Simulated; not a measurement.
# Te4Pt3 (R-3m): relaxation of cell and ions from a Python script

What cell does Te4Pt3 (R-3m) relax to? Aim: a relaxation of cell and ions, for Te4Pt3 (R-3m), run from a script.

Program: the Python package of the program. Level of theory: DFT r2SCAN, plane waves, PAW. These are calculated values, not measurements.

**Experimental background.**

“Unveiling the Mechanisms Ruling the Efficient Hydrogen Evolution Reaction with Mitrofanovite Pt3Te4”, 2021, pmc:8436201 reports, for a bulk crystal of Te4Pt3: lattice constant a 3.99 Å; lattice constant c 35.4 Å.

How close the calculation comes is told below.

### Step 1. Starting point

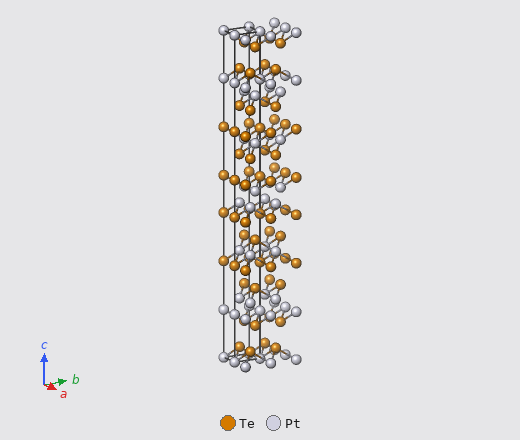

The starting structure, viewed slightly off an axis; tellurium orange, platinum light grey. 2×2×1 cells are drawn. The cell is the conventional one. Atoms on cell faces are repeated.

No structure file is read: the coordinates are typed or built in the script.

### Step 2. The code

File run_vcrelax.py:

```python
"""Relax cell and ions of Te4Pt3."""

import dft
from ase import Atoms
from ase.io import write
import matplotlib.pyplot as plt
import numpy as np

def edges_and_angles(cell):
    cell = np.asarray(cell)
    a, b, c = np.linalg.norm(cell, axis=1)
    cosines = cell[1] @ cell[2] / (b * c), cell[0] @ cell[2] / (a * c), cell[0] @ cell[1] / (a * b)
    return (a, b, c, *np.degrees(np.arccos(cosines)))


def main() -> None:
    structure = (
        dft.Lattice.of((1.994, 1.151236, 11.796667), (-1.994, 1.151236, 11.796667), (0.0, -2.302473, 11.796667))
        .atom("Te", (0.443, 0.443, 0.443))
        .atom("Te", (0.557, 0.557, 0.557))
        .atom("Te", (0.295, 0.295, 0.295))
        .atom("Te", (0.705, 0.705, 0.705))
        .atom("Pt", (0.0, 0.0, 0.0))
        .atom("Pt", (0.146, 0.146, 0.146))
        .atom("Pt", (0.854, 0.854, 0.854))
    )

    # every cell quantity that the symmetry leaves free
    model = structure.calculation()
    model = model.functional("r2scan")
    model = model.kpoints(mesh=(7, 7, 7))
    model = model.occupations("fermi_dirac", width=0.05)
    model = model.relax(force_tolerance=0.005, cell=True, stress_tolerance=0.01)
    steps = []


    def collect(event):
        if event["event"] == "relax_step":
            steps.append(event["data"])


    done = model.session().plan().execute(on_event=collect)
    data = done.report
    print("step   energy (eV)     max comp. (eV/A)   P (GPa)  SCF")
    for s in steps:
        print(f"{s['step']:4d} {s['lagrangian_ev']:15.5f} {s['allowed_force_max_ev_ang']:12.4f} {s['pressure_gpa']:10.3f} {s['n_scf']:5d}")

    first, last = steps[0], steps[-1]
    symbols = [site.symbol for site in done.lattice.sites]
    print(f"energy gained {first['lagrangian_ev'] - last['lagrangian_ev']:.4f} eV in {len(steps) - 1} steps")
    for label, vectors in (("before", first["cell_ang"]), ("after", done.lattice.cell_ang)):
        print(label, "a b c (A) {:.4f} {:.4f} {:.4f}  angles {:.2f} {:.2f} {:.2f}".format(*edges_and_angles(vectors)), f" V = {abs(np.linalg.det(vectors)):.3f} A^3")
    print("final stress xx yy zz (GPa, compression positive):", np.round(np.diag(data["stress_gpa"]), 3) + 0.0)

    relaxed = Atoms(symbols, positions=[site.position_ang for site in done.lattice.sites], cell=done.lattice.cell_ang, pbc=True)
    write("relaxed.extxyz", relaxed, format="extxyz")

    fig, (top, bottom) = plt.subplots(2, 1, sharex=True, figsize=(4.5, 4))
    top.plot([s["lagrangian_ev"] - last["lagrangian_ev"] for s in steps], "o-")
    top.set_ylabel("E - E(final) (eV)")
    bottom.semilogy([max(s["allowed_force_max_ev_ang"], 1e-6) for s in steps], "s-")
    bottom.set(xlabel="step", ylabel="largest force (eV/A)")
    fig.tight_layout()
    fig.savefig("relax.png", dpi=100)

    print("atom   start x y z (A)              end x y z (A)")
    for symbol, a, b in zip(symbols, first["positions_ang"], last["positions_ang"]):
        print(f"{symbol:3s}", " ".join(f"{v:8.4f}" for v in a), "  ", " ".join(f"{v:8.4f}" for v in b))

    print("relaxed fractional positions")
    for site in done.lattice.sites:
        print(f"  {site.symbol:2s}", " ".join(f"{v % 1:8.5f}" for v in np.round(site.position_frac, 5)))

    print("%-22s %14.5f eV" % ("F = E - TS", data["free_energy_ev"]))
    print("%-22s %14.5f eV" % ("E", data["internal_energy_ev"]))
    print("%-22s %14.5f eV" % ("Harris-Foulkes", data["harris_foulkes_ev"]))
    print("%-22s %14.5f eV" % ("Fermi level", data["fermi_energy_ev"]))


if __name__ == "__main__":
    main()
```

### Step 3. The input behind the calls

The engine receives this input:

```yaml
crystal:
  lattice:
    - [1.994, 1.151236, 11.796667]
    - [-1.994, 1.151236, 11.796667]
    - [0.0, -2.302473, 11.796667]
  atoms:
    - { symbol: Te, position: [0.443, 0.443, 0.443] }
    - { symbol: Te, position: [0.557, 0.557, 0.557] }
    - { symbol: Te, position: [0.295, 0.295, 0.295] }
    - { symbol: Te, position: [0.705, 0.705, 0.705] }
    - { symbol: Pt, position: [0.0, 0.0, 0.0] }
    - { symbol: Pt, position: [0.146, 0.146, 0.146] }
    - { symbol: Pt, position: [0.854, 0.854, 0.854] }
kpoints:
  mp_grid:
    grid: [7, 7, 7]
hamiltonian:
  xc: r2scan
scf:
  occupations:
    method: fermi_dirac
    width: 0.05
relax:
  f_tol: 0.005
  cell:
    stress_tol: 0.01
```

### Step 4. Running it

The run is started by

```sh
$ python run_vcrelax.py
```

Standard output:

```text
DeckWarning: basis.ecutwfc = 500 eV, auto-derived from the records' recommended cutoffs: set by Te (their level for a meta-GGA)
step   energy (eV)     max comp. (eV/A)   P (GPa)  SCF
   1    -65592.44786       0.6504      1.663     8
   2    -65592.50500       0.4565     -0.396     7
   3    -65592.55258       0.0840     -0.400     7
   4    -65592.55385       0.0739      0.501     6
   5    -65592.55546       0.0250      0.030     5
   6    -65592.55550       0.0009     -0.003     6
   7    -65592.55743       0.0011      0.006     8
energy gained 0.1096 eV in 6 steps
before a b c (A) 12.0193 12.0193 12.0193  angles 19.10 19.10 19.10  V = 162.480 A^3
after a b c (A) 12.4145 12.4145 12.4145  angles 18.61 18.61 18.61  V = 170.235 A^3
final stress xx yy zz (GPa, compression positive): [0.004 0.004 0.008]
atom   start x y z (A)              end x y z (A)
Te    0.0000  -0.0000  15.6778      0.0000  -0.0000  16.3485
Te    0.0000  -0.0000  19.7122     -0.0000  -0.0000  20.2402
Te    0.0000  -0.0000  10.4401      0.0000  -0.0000  10.8172
Te    0.0000  -0.0000  24.9500     -0.0000  -0.0000  25.7716
Pt    0.0000   0.0000   0.0000     -0.0000   0.0000  -0.0000
Pt    0.0000  -0.0000   5.1669     -0.0000  -0.0000   5.3668
Pt    0.0000  -0.0000  30.2231     -0.0000  -0.0000  31.2220
relaxed fractional positions
  Te  0.44682  0.44682  0.44682
  Te  0.55318  0.55318  0.55318
  Te  0.29564  0.29564  0.29564
  Te  0.70436  0.70436  0.70436
  Pt  0.00000  0.00000  0.00000
  Pt  0.14668  0.14668  0.14668
  Pt  0.85332  0.85332  0.85332
F = E - TS               -65592.55743 eV
E                        -65592.53616 eV
Harris-Foulkes           -65592.55743 eV
Fermi level                  13.28368 eV
```

(Warnings from the package without file and line.)

It took 2.6 min on 1 thread of Intel Xeon 6975P-C (Granite Rapids), shared host; peak memory 1.2 GiB.

File relaxed.extxyz afterwards:

```xyz
7
Lattice="2.007319096200317 1.1589260482286854 12.196246365217426 -2.007319096200317 1.1589260482286854 12.196246365217426 5.8582423837601074e-34 -2.3178526133934967 12.19624631609651" Properties=species:S:1:pos:R:3 pbc="T T T"
Te       0.00000000      -0.00000023      16.34849155
Te      -0.00000000      -0.00000029      20.24024750
Te       0.00000000      -0.00000015      10.81715230
Te      -0.00000000      -0.00000036      25.77158675
Pt      -0.00000000       0.00000000      -0.00000000
Pt      -0.00000000      -0.00000008       5.36677099
Pt      -0.00000000      -0.00000044      31.22196806
```

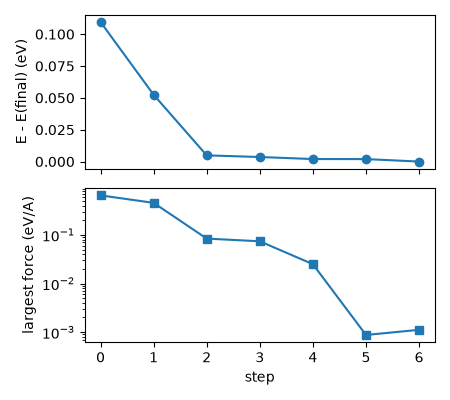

The script's own figure, relax.png.

### Step 5. Size and end state of the run

The report of the run holds:

```tsv
item	value
SCF cycles in all	47
k-points solved	44
plane waves	4323
bands	71
valence electrons	118
free energy (eV)	-65592.55743
Fermi level (eV)	13.284
lowest empty less highest filled level on the mesh, by band count (eV)	-1.930
pressure (GPa; positive when compressed)	0.01
```

### Step 6. The relaxation, step by step

Step by step:

| step | E - E(step 1) (eV/cell) | largest force component (eV/Å) | pressure (GPa) | volume (Å³) |
| --- | --- | --- | --- | --- |
| 1 | 0.0000 | 0.6504 | 1.66 | 162.48 |
| 2 | -0.0571 | 0.4565 | -0.40 | 171.18 |
| 3 | -0.1047 | 0.0840 | -0.40 | 170.43 |
| 4 | -0.1060 | 0.0739 | 0.50 | 169.96 |
| 5 | -0.1076 | 0.0250 | 0.03 | 170.18 |
| 6 | -0.1076 | 0.0009 | 0.00 | 170.24 |
| 7 | -0.1096 | 0.0011 | 0.01 | 170.24 |

Step 1 is the start. Step 7 repeats the geometry before it on a plane-wave basis chosen anew for that cell, so its energy need not be comparable with the rows above.

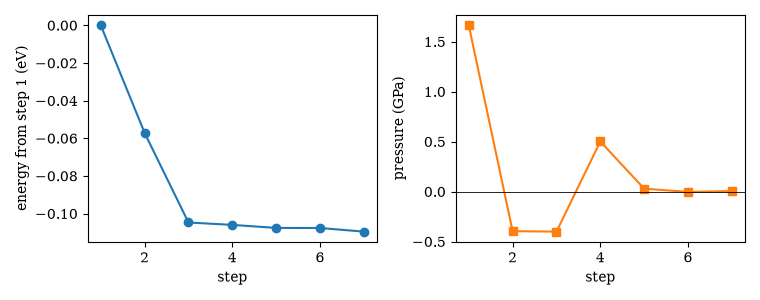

Energy and pressure along the relaxation.

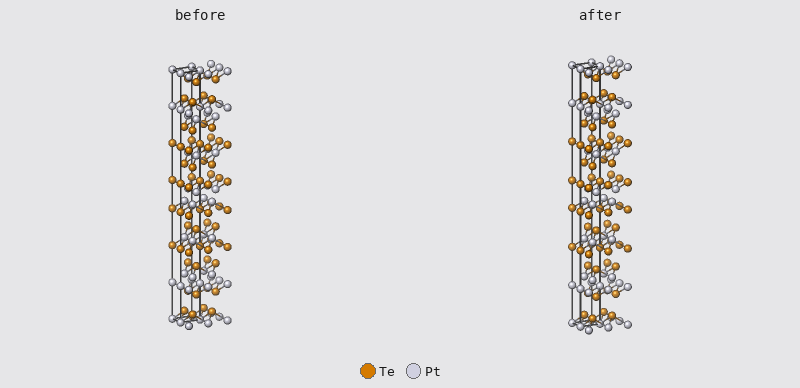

The structure before (left) and after (right) the relaxation, drawn at the same scale.

Lengths and angles in the start's conventional setting:

|  | before | after | change |
| --- | --- | --- | --- |
| a (Å) | 3.988 | 4.015 | +0.7 % |
| b (Å) | 3.988 | 4.015 | +0.7 % |
| c (Å) | 35.390 | 36.589 | +3.4 % |
| volume (Å³/atom) | 23.21 | 24.32 | +4.8 % |
| shortest distance (Å) | 2.637 | 2.617 | -0.8 % |
| space group (0.01 Å) | R-3m | R-3m | same |

The run keeps the 12 symmetry operations of the start, so it could not have lowered the symmetry.

### Step 7. What came out

| quantity | value |
| --- | --- |
| free energy | -65592.5574 eV (-9370.3653 eV/atom) |
| moves of the relaxation | 5 |
| energy gained (ahead of the last change of basis) | 15.4 meV/atom |
| last largest force component | 0.0011 eV/Å |
| relaxed conventional cell | a = 4.015 Å, b = 4.015 Å, c = 36.589 Å, α = 90.00°, β = 90.00°, γ = 120.00° |
| space group at the end | R-3m |

A measured lattice constant a of Te4Pt3 is 3.99 Å (“Unveiling the Mechanisms Ruling the Efficient Hydrogen Evolution Reaction with Mitrofanovite Pt3Te4”, 2021, pmc:8436201); the calculated 4.015 Å misses it by +0.6 %. A measured lattice constant c of Te4Pt3 is 35.4 Å (“Unveiling the Mechanisms Ruling the Efficient Hydrogen Evolution Reaction with Mitrofanovite Pt3Te4”, 2021, pmc:8436201); the calculated 36.589 Å misses it by +3.4 %. That is the cell relaxed with r2SCAN, without thermal expansion or zero-point motion. This level has no dispersion term, which layered crystals need along their stacking axis. Over 5 moves the cell grew by 4.8 % in volume, and the space group stayed R-3m. What to keep in mind:
- For a metal this k-point mesh is coarse: on a finer one energies can move by several to tens of meV an atom and pressures by half a GPa or more, differences at one mesh by less.
- Only differences from the Fermi energy are physical; the zero of the scale is a convention.
- Energies along a relaxation are free energies. Rows at an unchanged volume are solved on a plane-wave basis chosen afresh for that cell, so the energy jumps there and such rows are no steps of the walk.
- Edges and angles that the script prints are those of the cell as typed, here a primitive one.
- Spin-orbit coupling, which matters for elements this heavy, is left out.
